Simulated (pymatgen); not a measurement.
# Site occupancy in a powder pattern: V for P in Mo₃P

Mo₃P in the tetragonal space group I4̄2m; a = 9.793 Å and c = 4.825 Å. Kinematic patterns for neutrons of 1.594 Å, with 50 % of the P atoms replaced at random by V. Each pattern is scaled to its strongest line.

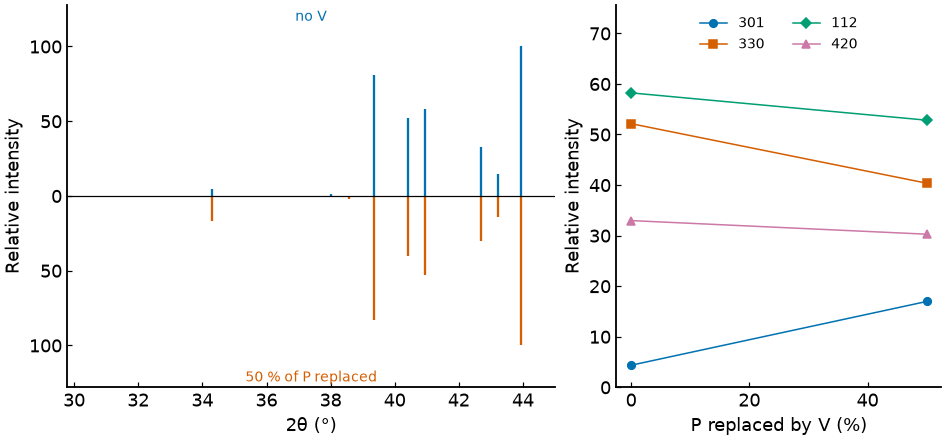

(301) at 34.29° changes most, from 4 % of the strongest line to 17 %. For neutrons P has a scattering length of 5.1 fm and V one of −0.4 fm, so the site's average goes to 2.4 fm. The cell was kept fixed, so the lines stay where they are; in a real solid solution the lattice constants would change too and shift them.

Values given without a source come from calculations.

Measured cost of the runs behind these results (pymatgen, neutron powder pattern, Mo3P): 2 runs, 1.5 to 1.6 s each, on 1 thread of Arm Neoverse V1, shared host.
